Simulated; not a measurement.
# BP (P6_3mc): phonons and vibrational spectra

The cell of BP (P6_3mc) is at rest. What are its phonons? After the zone centre comes a 3×3×2 q mesh on a 12×12×8 k mesh.

Program: an electronic-structure code. Level of theory: DFT LDA, scalar-relativistic, plane waves, PAW; PAW set soft_1. Results are calculated unless marked as measured.

### Step 1. Starting point

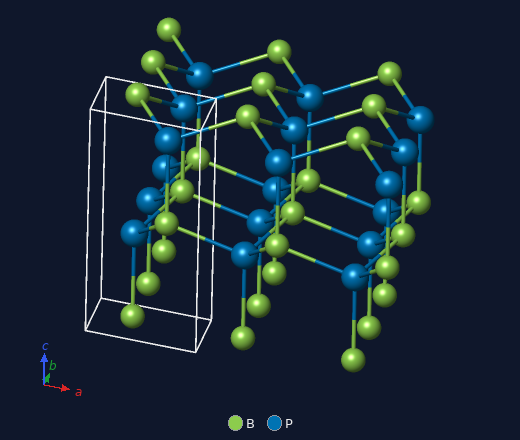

The starting structure, seen slightly off an axis (boron green, phosphorus blue). 3×3×1 cells are drawn. Some periodic images of atoms are drawn too.

### Step 2. Modes at Γ

The cell comes from relaxations at this level that are not shown. The zone centre comes first: it holds the modes that light can see, as far as symmetry allows. The response to a homogeneous field gives the Born charges and the dielectric tensor, and its change with displacement the Raman tensors.

Contents of input.yaml:

```yaml
crystal:
  lattice:
    - [3.1583628605, 0.0, 0.0]
    - [-1.5791814302, 2.7352224716, 0.0]
    - [0.0, 0.0, 5.2413757016]
  atoms:
    - { symbol: B, position: [0.6666666667, 0.3333333333, 0.5004742511] }
    - { symbol: B, position: [0.3333333333, 0.6666666667, 0.0004742511] }
    - { symbol: P, position: [0.6666666667, 0.3333333333, 0.8745257489] }
    - { symbol: P, position: [0.3333333333, 0.6666666667, 0.3745257489] }
kpoints:
  mp_grid: { grid: [12, 12, 8] }
hamiltonian:
  xc: lda
  pseudopotentials: { kind: paw, paw: { folder: soft_1 }, xc_functional: pbe }
scf:
  occupations: { method: fixed }
output:
  eigenvalues: true
phonons:
  method: dfpt
  dielectric: true
  rigid_motions: translations
  raman: true
```

The run is started by

```sh
> dft run input.yaml --threads 4 --pin off --max-ram 10240MiB --backend cpu --events-out ev --progress --plain --runs-dir out
```

Numbers of over 12 decimals in the logs are rounded to 6 here.

What it wrote:

```text
Engine: dft, x86_64-unknown-linux-gnu
Pseudopotentials: kind: paw
Pseudopotential: B, paw, valence charge 3, recommended cutoff 420 eV (normal), soft_1/B.paw
Pseudopotential: P, paw, valence charge 5, recommended cutoff 420 eV (normal), soft_1/P.paw
Functional definition: SPW92
  exchange = slater_x
  correlation = pw_c
Crystal: 4 atoms, lattice volume = 45.279 Å³
Basis set: ecut = 420 eV, 881 PW (Γ), exchange–correlation on 48×48×72 points (8 copies of the dense FFT grid, shifted against one another)
Bands: 12, of which v1, the nominal top of the filled ones, is band 8 counted from 1 (7 counted from 0)
Symmetry: 12 space group operations
k-points: 320 of 1152 (irreducible under 2 space group operations, time reversal used)
Non-local potential: B, projectors of the file, l = 0: 2, l = 1: 2, l = 2: 1
Non-local potential: P, projectors of the file, l = 0: 2, l = 1: 2, l = 2: 1
PAW form: soft (Blöchl's): semilocal exchange-correlation on the pseudo side does not see the compensation charge
PAW frozen core: B, regenerated for the run's functional, and the local potential with it (the file was generated under x = pbe(κ = 0.804, μ = 0.219515), c = pbe(β = 0.066725))
PAW frozen core: P, regenerated for the run's functional, and the local potential with it (the file was generated under x = pbe(κ = 0.804, μ = 0.219515), c = pbe(β = 0.066725))
PAW one-centre angular grid: B, 110 points (default); XC on 64 Gauss nodes
PAW one-centre angular grid: P, 110 points (default); XC on 64 Gauss nodes
Initial density: superposition of atomic densities (chi_scale 0.1, normalization cell, long waves kept (reshape's long-wave potential 0.00 eV rms))
Initial wavefunctions: pseudopotential atomic-orbital guess
Functional: x = slater, c = lda
SCF iter   1: F=—  HF=-1754.925569 eV  |F-HF|=—  |Δ(HF+E_count)|=         —  Δρ=9.63e-2  dr2=4.70e0  ethr=3.10e-3  ⟨swp⟩=5.0  Hψ=22828  notcnv=0  defer=601
preconditioner: auto → none  [insulator: Δε(μ)=2.009 eV  Ē_g=11.082 eV  n_scr=2 (ndim 8)  ℏωp=22.1 eV  f_vac=0.000  ε∞_Penn≈5.0]
SCF iter   2: F=—  HF=-1753.348186 eV  |F-HF|=—  |Δ(HF+E_count)|=    1.58e0  Δρ=2.97e-2  dr2=3.06e-1  ethr=3.10e-3  ⟨swp⟩=3.0  Hψ=10782  notcnv=0  defer=577
SCF iter   3: F=—  HF=-1753.247052 eV  |F-HF|=—  |Δ(HF+E_count)|=   1.01e-1  Δρ=1.13e-2  dr2=3.69e-2  ethr=1.91e-3  ⟨swp⟩=2.9  Hψ=6942  notcnv=0  defer=623
SCF iter   4: F=—  HF=-1753.236023 eV  |F-HF|=—  |Δ(HF+E_count)|=   1.10e-2  Δρ=1.57e-3  dr2=5.27e-4  ethr=2.30e-4  ⟨swp⟩=3.0  Hψ=7041  notcnv=0  defer=635
SCF iter   5: F=—  HF=-1753.235907 eV  |F-HF|=—  |Δ(HF+E_count)|=   1.16e-4  Δρ=6.41e-5  dr2=1.17e-6  ethr=3.30e-6  ⟨swp⟩=3.0  Hψ=6433  notcnv=0  defer=635
SCF iter   6: F=—  HF=-1753.235907 eV  |F-HF|=—  |Δ(HF+E_count)|=   4.16e-7  Δρ=1.41e-5  dr2=5.13e-8  ethr=7.34e-9  ⟨swp⟩=2.0  Hψ=6398  notcnv=0  defer=623
SCF iter   7: F=—  HF=-1753.235907 eV  |F-HF|=—  |Δ(HF+E_count)|=   1.03e-8  Δρ=1.03e-6  dr2=5.24e-10  ethr=3.20e-10  ⟨swp⟩=2.5  Hψ=6521  notcnv=0  defer=624
SCF iter   8: F=-1753.235907 eV  HF=-1753.235907 eV  |F-HF|=1.71e-11  |Δ(HF+E_count)|=  2.15e-10  Δρ=2.15e-7  dr2=2.76e-11  ethr=1.00e-12  ⟨swp⟩=11.8  Hψ=32263  notcnv=0
SCF 1 converged in 8 iterations: F = -1753.235907 eV  dr2 = 2.76e-11
  greatest PAW one-centre occupation: 0.763 electrons in one spin orbital (limit 2), on the P atom at site 3 (counted from 0), in its partial waves of l = 0
DFPT response loops at Γ: preconditioner auto → Resta (q_TF=auto, 2.294 Å⁻¹)  ε∞=8.7 (no band partly filled); β = 1.00, the filter's whole step (`scf.mixing.beta` (0.50) is not read by the response loops at its default; to damp them type it under 1.00, their step now; it binds the ground state too); Broyden in place of MSR1
── the response to a field inside a basis, on 12×12×8 k-points: an SCF that follows is theirs, and a resumed run solves both again ──
Bands: 9, of which v1, the nominal top of the filled ones, is band 8 counted from 1 (7 counted from 0)
k-points: 168
Initial density: handed on by an earlier stage of this run
Initial wavefunctions: pseudopotential atomic-orbital guess (no wavefunctions were taken with the density)
Eigensolver: Dense (168 Hₖ)
SCF iter   1: F=—  HF=-1753.235311 eV  |F-HF|=—  |Δ(HF+E_count)|=         —  Δρ=9.87e-5  dr2=6.10e-7  ethr=1.00e-1
preconditioner: auto → none  [insulator: Δε(μ)=0.964 eV  Ē_g=9.287 eV  n_scr=2 (ndim 8)  ℏωp=22.1 eV  f_vac=0.000  ε∞_Penn≈6.6]
SCF iter   2: F=—  HF=-1753.235312 eV  |F-HF|=—  |Δ(HF+E_count)|=   5.96e-7  Δρ=4.95e-5  dr2=1.52e-7  ethr=3.82e-9
SCF iter   3: F=—  HF=-1753.235312 eV  |F-HF|=—  |Δ(HF+E_count)|=   2.06e-7  Δρ=1.78e-6  dr2=1.77e-9  ethr=9.53e-10
SCF iter   4: F=-1753.235312 eV  HF=-1753.235312 eV  |F-HF|=1.50e-11  |Δ(HF+E_count)|=  5.68e-10  Δρ=3.00e-7  dr2=2.84e-11  ethr=1.11e-11
SCF 1 converged in 4 iterations: F = -1753.235312 eV  dr2 = 2.84e-11
DFPT response loops at Γ: preconditioner auto → Resta (q_TF=auto, 2.294 Å⁻¹)  ε∞=7.9 (no band partly filled); β = 1.00, the filter's whole step (`scf.mixing.beta` (0.50) is not read by the response loops at its default; to damp them type it under 1.00, their step now; it binds the ground state too); Broyden in place of MSR1
DFPT response loops at Γ: mixed as the last ones told, above
SCF converged after 8 iterations
Free energy (F): -1753.235907 eV
Harris-Foulkes:  -1753.235907 eV  (|F-HF|=1.71e-11)
Internal energy: -1753.235907 eV  (E = F + TS)
E sigma→0 (E₀):  -1753.235907 eV
Fermi energy:    9.785011 eV
--- Per-component energies (eV) ---
  E_band       = 46.106106
  E_kinetic    = 244.823146
  E_local      = -123.623152  (includes V_loc(G=0)·N_el)
  E_nonlocal   = 83.526696
  E_hartree    = 34.030347
  E_xc         = -213.150134
  E_vxc        = -204.050557  (∫ρ·V_xc dr)
  E_paw        = -1202.855129  (= ΣΔE_a)
  E_vpaw       = -22.630689  (= ΣTr[D̂ρ^β])
  E_aug_tail   = 0.000017  (compensation charges beyond the density's cutoff)
  E_ewald      = -576.314071
  E_core_change = 0.326372  (= ΣΔE_core)
  E_smearing   = -0.000000  (= −TS)
  E_closure    = -0.000000  (closes the sum)
  Σ components = -1753.235907   (vs F -1753.235907, Δ=0.00e0)
--- Band table (eV; the first three rows and the last of 320) ---
  k-point 0: bands = [... 4 lower, 7.6248, 9.3210, 9.7850, 9.7850, 12.5137, 12.5137, 12.9826, 13.1322]
  k-point 1: bands = [... 4 lower, 7.6810, 8.7435, 9.6457, 9.6457, 12.6426, 12.6426, 13.1654, 13.2357]
  k-point 2: bands = [... 4 lower, 7.8472, 7.8472, 9.3027, 9.3027, 12.9723, 12.9723, 13.2608, 13.5644]
  k-point 319: bands = [... 4 lower, 4.0632, 4.0632, 6.5365, 6.5365, 13.0491, 13.0491, 15.2026, 15.2026]
--- Phonons (Γ-DFPT): 4 representative perturbations + reference, on 320 of 1152 k-points (Σ response iterations 12) ---
  k mesh reduced under 2 symmetry operations, with k and −k counted as one. Each operation leaves every solved perturbation unchanged. A smaller set is not considered because the run solves the response to a homogeneous field
  ASR residual: 7.214e-5 → 0.000e0 eV/Å²; symmetrization residual: 1.023e-6 eV/Å²
  ASR residual per site (eV/Å²): 7.21e-5 7.21e-5 9.39e-6 9.39e-6
  Γ frequencies (cm⁻¹): 0.00 0.00 0.00 213.45 213.45 519.45 774.70 779.75 779.75 807.08 817.62 817.62
  ε∞ (high-frequency dielectric tensor):
        8.981178    -0.000000    -0.000000
       -0.000000     8.981178    -0.000000
       -0.000000    -0.000000     9.486950
  ε⁰ (static dielectric tensor: ions relaxed, cell fixed):
        9.158643    -0.000000    -0.000000
       -0.000000     9.158643    -0.000000
       -0.000000    -0.000000     9.672307
  ε⁰ − ε∞ (ionic part):
        0.177465     0.000000    -0.000000
        0.000000     0.177465    -0.000000
       -0.000000    -0.000000     0.185357
  softest optical mode at Γ: 213.45 cm⁻¹; the repairs (sum rule, projections) moved no ω² at Γ by more than (1.46 cm⁻¹)²
  Born effective charges Z* (e; rows j = field, columns β = displacement):
    site 0:
        -0.66136    0.00000   -0.00000
         0.00000   -0.66136    0.00000
        -0.00000    0.00000   -0.66719
    site 1:
        -0.66136    0.00000    0.00000
         0.00000   -0.66136    0.00000
         0.00000   -0.00000   -0.66719
    site 2:
         0.66136   -0.00000    0.00000
        -0.00000    0.66136   -0.00000
         0.00000   -0.00000    0.66719
    site 3:
         0.66136   -0.00000   -0.00000
        -0.00000    0.66136    0.00000
        -0.00000    0.00000    0.66719
  Z* charge neutrality: 9.090e-3 e pre-enforcement
  solved inside a basis spanned on kpoints, on 12×12×8 k-points transformed towards the longest dipole: ε∞ is read to err by 3.8e-2, Z* by 9.0e-3 e (field_mesh: kpoints solves on kpoints); Z* is corrected for what the basis lacks
  Raman tensors (in the event stream and the table raman_tensors.tsv): an entry may err by 3.4e-1 Å², one of the second-order susceptibility by 4.0e-1 pm/V (basis, points and sum rule); their sum over the sites missed zero by 1.321e-4 Å² ahead of its enforcement
  optical modes at Γ without the LO–TO term, one row a degenerate level:
      ω (cm⁻¹)  modes    IR ((D/Å)²/amu)  static Raman (Å⁴/amu)  depolarisation
        213.45      2             0.0000                 3.2847           0.750
        519.45      1             0.0000                 0.0000               —
        774.70      1             0.0000                 0.0000               —
        779.75      2             0.0000               206.8546           0.750
        807.08      1             2.5632               518.3553           0.580
        817.62      2             5.0372               141.7160           0.750
  optical modes at Γ + LO–TO along q̂ = [1.0000, 0.0000, 0.0000]:
      ω (cm⁻¹)  modes    IR ((D/Å)²/amu)  static Raman (Å⁴/amu)  depolarisation
        213.45      2             0.0000                 3.2847           0.750
        519.45      1             0.0000                 0.0000               —
        774.70      1             0.0000                 0.0000               —
        779.75      2             0.0000               206.8546           0.750
        807.08      1             2.5632               518.3553           0.580
        817.62      1             2.5186                70.8580           0.750
        825.66      1             2.5186                79.4244           0.750
  optical modes at Γ + LO–TO along q̂ = [0.0000, 1.0000, 0.0000]:
      ω (cm⁻¹)  modes    IR ((D/Å)²/amu)  static Raman (Å⁴/amu)  depolarisation
        213.45      2             0.0000                 3.2847           0.750
        519.45      1             0.0000                 0.0000               —
        774.70      1             0.0000                 0.0000               —
        779.75      2             0.0000               206.8546           0.750
        807.08      1             2.5632               518.3553           0.580
        817.62      1             2.5186                70.8580           0.750
        825.66      1             2.5186                79.4244           0.750
  optical modes at Γ + LO–TO along q̂ = [0.0000, 0.0000, 1.0000]:
      ω (cm⁻¹)  modes    IR ((D/Å)²/amu)  static Raman (Å⁴/amu)  depolarisation
        213.45      2             0.0000                 3.2847           0.750
        519.45      1             0.0000                 0.0000               —
        774.70      1             0.0000                 0.0000               —
        779.75      2             0.0000               206.8546           0.750
        814.93      1             2.5632               545.4206           0.592
        817.62      2             5.0372               141.7160           0.750
```

Run time: 76 s. Hardware: 4 threads of Intel Xeon Platinum 8488C (Sapphire Rapids), shared host; peak memory 1.4 GiB; 4.8 min of CPU time.

Numbers from this step:

* gap on the k-mesh: 0.7852 eV
* volume per atom: 11.32 Å³
* sum-rule residual before enforcement: 7.21e-5 eV/Å²
* miss of the charge sum rule: 0.009090 e
* estimated error of the dielectric tensor: 0.03811
* estimated error of the Born charges: 0.008988 e
* point group: 6mm
* highest optical mode at the zone centre (no LO-TO term): 817.6 cm⁻¹
* lowest optical zone-centre mode: 213.4 cm⁻¹
* mean high-frequency dielectric constant: 9.150
* largest Born charge (third of the trace): -0.6633 e
* mean static dielectric constant: 9.330
* top of the zone-centre spectrum with the field: 825.7 cm⁻¹

Without the LO-TO term. Patterns of degenerate modes are one choice out of their space. The modes at Γ (shares of kinetic energy by element, %):

| mode | frequency (cm⁻¹) | symmetry | B % | P % |
| --- | --- | --- | --- | --- |
| 1 | 0.0 | acoustic | 26 | 74 |
| 2 | 0.0 | acoustic | 26 | 74 |
| 3 | 0.0 | acoustic | 26 | 74 |
| 4 | 213.4 | E2 | 24 | 76 |
| 5 | 213.4 | E2 | 24 | 76 |
| 6 | 519.5 | B1 | 0 | 100 |
| 7 | 774.7 | B1 | 100 | 0 |
| 8 | 779.8 | E2 | 76 | 24 |
| 9 | 779.8 | E2 | 76 | 24 |
| 10 | 807.1 | A1 | 74 | 26 |
| 11 | 817.6 | E1 | 74 | 26 |
| 12 | 817.6 | E1 | 74 | 26 |

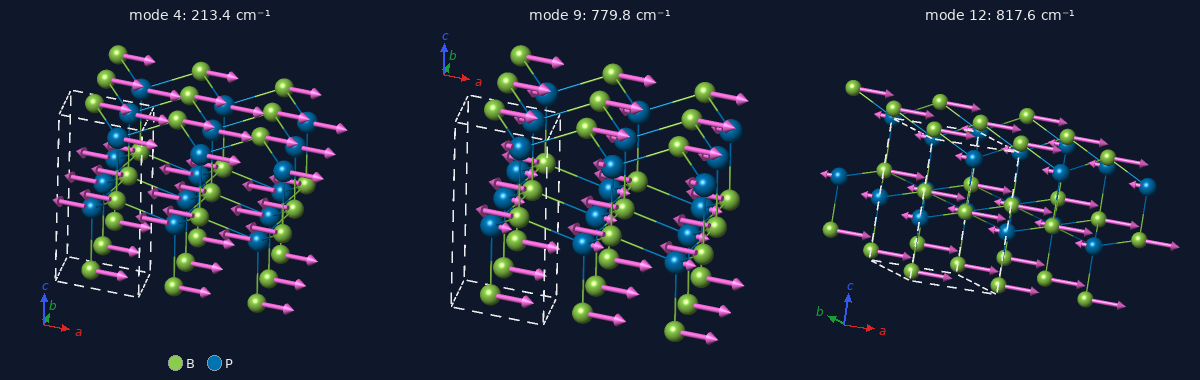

Displacement patterns of modes 4, 9 and 12 at Γ; arrows are exaggerated. 3×3×1 cells are drawn. Some periodic images of atoms are drawn too.

Optical modes at the zone centre, without and with the macroscopic field of the longitudinal modes; each column is sorted by frequency, so a row need not hold one and the same mode. Modes with and without the field, by row:

| rank among optical modes | no field (cm⁻¹) | q along (1, 0, 0) (cm⁻¹) | q along (0, 0, 1) (cm⁻¹) |
| --- | --- | --- | --- |
| 1 | 213.4 | 213.4 | 213.4 |
| 2 | 213.4 | 213.4 | 213.4 |
| 3 | 519.5 | 519.5 | 519.5 |
| 4 | 774.7 | 774.7 | 774.7 |
| 5 | 779.8 | 779.8 | 779.8 |
| 6 | 779.8 | 779.8 | 779.8 |
| 7 | 807.1 | 807.1 | 814.9 |
| 8 | 817.6 | 817.6 | 817.6 |
| 9 | 817.6 | 825.7 | 817.6 |

Born charge (rows field, columns displacement) (e), principal values of the symmetric part by kind of site:

| atom | atoms with these values | low | middle | high | mean |
| --- | --- | --- | --- | --- | --- |
| B1 | 2 | -0.6672 | -0.6614 | -0.6614 | -0.6633 |
| P3 | 2 | 0.6614 | 0.6614 | 0.6672 | 0.6633 |

In full for P3:

```
0.6614 0.0000 0.0000
0.0000 0.6614 0.0000
0.0000 0.0000 0.6672
```

High-frequency dielectric tensor:

```
8.98 0.00 0.00
0.00 8.98 0.00
0.00 0.00 9.49
```

Static dielectric tensor (ions relaxed, fixed cell):

```
9.16 0.00 0.00
0.00 9.16 0.00
0.00 0.00 9.67
```

Transverse modes. Infrared lines, with heights relative to the strongest:

| position (cm⁻¹) | label | relative intensity |
| --- | --- | --- |
| 214 | E2 | 0.0 |
| 519 | B1 | 0.0 |
| 775 | B1 | 0.0 |
| 780 | E2 | 0.0 |
| 807 | A1 | 51 |
| 818 | E1 | 100 |

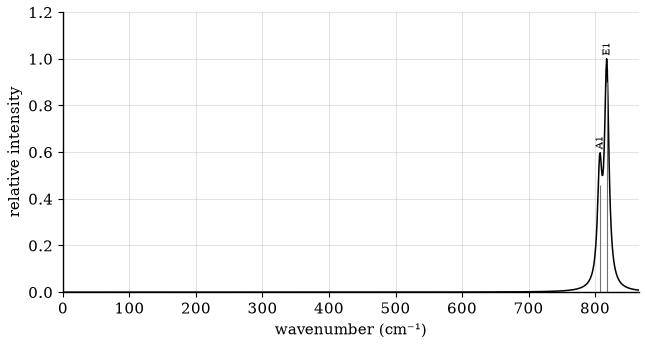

The infrared spectrum, broadened with Lorentzians of width 8 cm⁻¹; bars mark the lines.

Activity x (w_L - w)^4 (n + 1)/w, 532 nm, 300 K; modes without the macroscopic field alone. Lines of the Raman spectrum (strongest = 100):

| position (cm⁻¹) | label | relative intensity |
| --- | --- | --- |
| 214 | E2 | 4.2 |
| 519 | B1 | 0.0 |
| 775 | B1 | 0.0 |
| 780 | E2 | 42 |
| 807 | A1 | 100 |
| 818 | E1 | 27 |

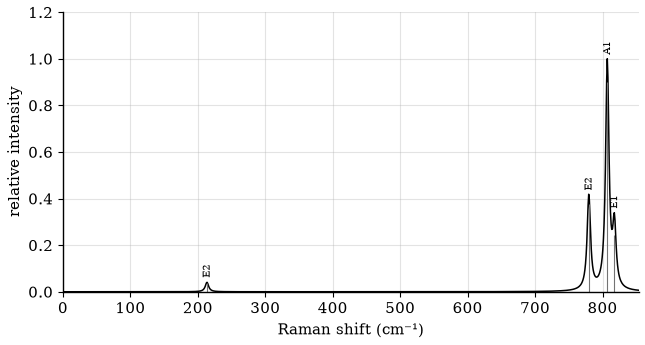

The Raman spectrum, broadened with Lorentzians of width 6 cm⁻¹; bars mark the lines.

Static second-order susceptibility (pm/V), twice the coefficient d of second-harmonic generation. Second order susceptibility, by row:

| field along | xx | yy | zz | yz | xz | xy |
| --- | --- | --- | --- | --- | --- | --- |
| x | 0 | 0 | 0 | 0 | 10.18 | 0 |
| y | 0 | 0 | 0 | 10.18 | 0 | 0 |
| z | 10.18 | 10.18 | -15.18 | 0 | 0 | 0 |

Before it was imposed, the acoustic sum rule was missed by 7.2e-5 eV/Å² and the charge sum rule by 0.0091 e. Small misses are needed for a sound result but don't prove that mesh and cutoff are converged. The lowest optical mode is real, 213 cm⁻¹.

[end of part 1 of 2]

[Logs are printed without paths, hosts, clocks, repeated set-up lines and the standing remarks that a program may print on its own settings, such as how far it seeks lower states.]

[Hosts, paths, dates, database ids (printed as entryN), source tags and the programs' standing remarks are cut or masked in the printed files.]
